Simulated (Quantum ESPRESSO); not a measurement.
# C (Diamond): phonons by level of theory, part 4 of 4

How much do the vibrations of C (Diamond) move from one level of theory to another?

Quantum ESPRESSO 7.5; DFT LDA, scalar-relativistic, plane waves, PseudoDojo norm-conserving pseudopotentials.

So far. Step 10 (Zone-centre analysis, PBE, PseudoDojo NC): With PBE and PseudoDojo NC the highest optical mode lies at 1290 cm⁻¹, -2.4 % from the first level, in a cell 3.0 % larger. Step 14 (Zone-centre response, PBEsol, PseudoDojo NC): The acoustic modes at Γ come out as far as 9.5 cm⁻¹ from zero, where they should vanish, a small numerical error; the Born charges miss their sum rule by 0.0027 e, which is good.

**15. Zone-centre analysis, PBEsol, PseudoDojo NC**

Level of this step: DFT PBEsol, scalar-relativistic, plane waves, PseudoDojo norm-conserving pseudopotentials (Quantum ESPRESSO).

Input file dynmat.in:

```
&input
   fildyn = 'g.dyn'
   asr = 'simple'
   fileig = 'dynmat.eig'
   lperm = .true.
/
```

Launch:

```bash
$ dynmat.x -in dynmat.in > dynmat.out
```

Output:

```text
[banners, grids, parts of the stress and lines that vanish by symmetry left out]
[banner, memory and clock lines left out]
Program DYNMAT v.7.5

     Reading Dynamical Matrix from file g.dyn
     ...Force constants read
     ...epsilon and Z* read
     A direction for q was not specified:TO-LO splitting will be absent

     Polarizability (A^3 units)
     multiply by 0.384248 for Clausius-Mossotti correction
         4.309273   -0.000000    0.000000
         0.000000    4.309273    0.000000
[...]
IR activities are in (D/A)^2/amu units

# mode   [cm-1]    [THz]      IR
    1      0.00    0.0000    0.0000
    2      0.00    0.0000    0.0000
    3      0.00    0.0000    0.0000
    4   1305.42   39.1354    0.0000
    5   1305.42   39.1354    0.0000
    6   1305.42   39.1354    0.0000

Electronic dielectric permittivity tensor (relative, adimensional)
[...]
... with zone-center polar mode contributions
[...]
0.000000    5.807464    0.000000
         0.000000    0.000000    5.807464
```

It took 0.7 s on 1 thread of Intel Xeon at 2.70GHz, shared host.

Unit eigenvectors of the mass-weighted matrix after the sum rule; no LO-TO term. Modes at Γ:

| mode | frequency (cm⁻¹) | symmetry |
| --- | --- | --- |
| 1 | 0.0 | acoustic |
| 2 | 0.0 | acoustic |
| 3 | 0.0 | acoustic |
| 4 | 1305.4 | T2g |
| 5 | 1305.4 | T2g |
| 6 | 1305.4 | T2g |

With PBEsol and PseudoDojo NC the highest optical mode lies at 1305 cm⁻¹, -1.3 % from the first level, in a cell 1.8 % larger.

**16. Check by a frozen phonon, PBEsol, PseudoDojo NC**

The atoms are moved along one mode, by 0.015 Å at most in any Cartesian component, and the restoring forces give its frequency without the response code: a check of the response kernel of this functional.

Input file frozen.in:

```
&control
   calculation = 'scf'
   prefix = 'x'
   outdir = './tmp'
   pseudo_dir = './pseudo'
   tprnfor = .true.
/
&system
   ibrav = 0
   nat = 2
   ntyp = 1
   ecutwfc = 82.0
   occupations = 'fixed'
   nbnd = 6
/
&electrons
   conv_thr = 1.0d-11
   mixing_beta = 0.7
   electron_maxstep = 100
/
ATOMIC_SPECIES
 C      12.0110  C.upf
CELL_PARAMETERS angstrom
     0.000000000    1.779191130    1.779191130
     1.779191130    0.000000000    1.779191130
     1.779191130    1.779191130    0.000000000
ATOMIC_POSITIONS crystal
 C     -0.004215399   0.004215399   0.004215399
 C      0.254215399   0.245784601   0.245784601
K_POINTS automatic
 10 10 10 0 0 0
```

Launch:

```bash
$ OMP_NUM_THREADS=1 mpirun -n 4 pw.x -nk 4 -in frozen.in > frozen.out
```

Output:

```text
[banners, grids, parts of the stress and lines that vanish by symmetry left out]
[banner, memory and clock lines left out]
Program PWSCF v.7.5

[...]
kinetic-energy cutoff     =      82.0000  Ry
     charge density cutoff     =     328.0000  Ry
     scf convergence threshold =      1.0E-11
[...]
Exchange-correlation= PBESOL
                           (   1   4  10   8   0   0   0)
[...]
8 Sym. Ops., with inversion, found ( 4 have fractional translation)
[...]
number of k points=   171
[...]
End of self-consistent calculation
[...]
highest occupied, lowest unoccupied level (ev):    13.9485   17.5620
!    total energy              =     -24.01574221 Ry
[...]
convergence has been achieved in   8 iterations
[...]
atom    1 type  1   force =    -0.04382588   -0.00000000    0.00000000
     atom    2 type  1   force =     0.04382588    0.00000000   -0.00000000
     Total force =     0.061979     Total SCF correction =     0.000001

     XML data file, charge density, pseudopotentials, collected wavefunctions
```

Run time: 8.2 s. Hardware: 4 MPI ranks.

Read from the output:

| Item | Value |
| --- | --- |
| gap on the k-mesh | 3.614 eV |
| frequency from the forces | 1304 cm⁻¹ |
| frequency from linear response | 1305 cm⁻¹ |

The forces give 1304.1 cm⁻¹ against 1305.4 cm⁻¹ from linear response after the sum rule.

**17. All levels side by side**

Simple sum rule. Levels:

| functional | potentials | ecutwfc (Ry) | k mesh | volume (Å³/atom) | pressure (GPa) | gap (eV) | optical mode 1 (cm⁻¹) | optical mode 2 (cm⁻¹) | optical mode 3 (cm⁻¹) | mean ε∞ | CPU time (s) |
| --- | --- | --- | --- | --- | --- | --- | --- | --- | --- | --- | --- |
| LDA | PseudoDojo norm-conserving | 82 | 10x10x10 | 5.534 | -0.24 | 4.239 | 1322 | 1322 | 1322 | 5.715 | 82.5 |
| PBE | PseudoDojo norm-conserving | 82 | 10x10x10 | 5.699 | -0.2 | 4.218 | 1290 | 1290 | 1290 | 5.785 | 96.1 |
| PBEsol | PseudoDojo norm-conserving | 82 | 10x10x10 | 5.632 | -0.22 | 4.094 | 1305 | 1305 | 1305 | 5.808 | 104.4 |

**18. Summary of results**

```
space group after relaxation                                                        : Fd-3m
volume per atom                                                                     : 5.53 Å³
gap on the k-mesh                                                                   : 4.24 eV
highest optical zone-centre mode (no LO-TO term)                                    : 1322 cm⁻¹
mean high-frequency dielectric constant                                             : 5.71
imaginary optical modes at the zone centre, first level (no q mesh in this session) : none
highest listed optical mode, LDA with PseudoDojo NC                                 : 1322 cm⁻¹
highest listed optical mode, PBE with PseudoDojo NC                                 : 1290 cm⁻¹
highest listed optical mode, PBEsol with PseudoDojo NC                              : 1305 cm⁻¹
```

Counted from their means, the levels span 2.9 % in volume and 2.4 % in the highest listed mode. Levels with a larger cell give a softer mode. At the LDA level the optical modes of C (Diamond) at the zone centre lie at 1322 cm⁻¹. These are harmonic frequencies at zero temperature: anharmonic shifts and linewidths and thermal expansion are left out.

Comparison with the measured values:

```
                                      quantity  measured  LDA PseudoDojo norm-conserving, Quantum ESPRESSO  PBE PseudoDojo norm-conserving, Quantum ESPRESSO  PBEsol PseudoDojo norm-conserving, Quantum ESPRESSO
                        lattice constant a (Å)     3.567                                    3.538 (-0.8 %)                                    3.572 (+0.1 %)                                       3.558 (-0.2 %)
Raman mode, first-order diamond Raman … (cm⁻¹)    1332.9                                     1322 (-0.8 %)                                     1290 (-3.2 %)                                        1305 (-2.1 %)
```

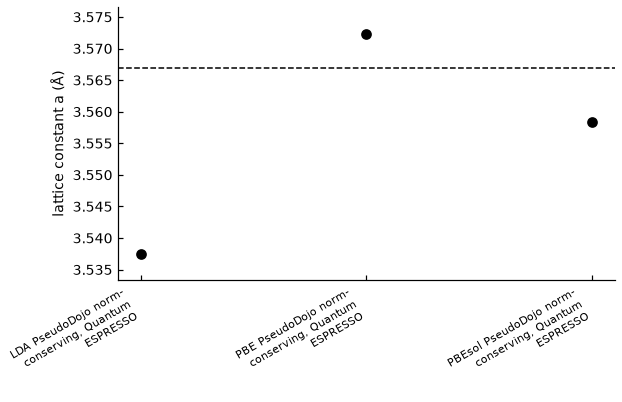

The lattice constant a by level; the dashed line is the measured value.

Measured values from pmc:9553866 (2022) and pmc:7655941 (2020).

Verdict: The lattice constant a is off by -0.8 % at LDA PseudoDojo norm-conserving, Quantum ESPRESSO: fair agreement. Of the levels listed, nearest comes PBE PseudoDojo norm-conserving, Quantum ESPRESSO (+0.1 %). The Raman mode is off by -0.8 % at LDA PseudoDojo norm-conserving, Quantum ESPRESSO: good agreement. The grades are ours: good and fair within 0.7 and 1.5 % for the lattice constant a and 3 and 7 % for the Raman mode. 1 further measured lines are left out: they lack a usable label, or no computed mode of their label or degeneracy could be paired (by label, or within 15 % without labels). Zero-point motion and thermal expansion are not in the computed lattice constants and Raman mode.

[Host names and launcher messages were left out of these logs when they were recorded.]

[Logs are printed without paths, hosts, clocks, repeated set-up lines and the standing remarks that a program may print on its own settings, such as how far it seeks lower states.]

[Hosts, paths, dates, database ids (printed as entryN), source tags and the programs' standing remarks are cut or masked in the printed files.]
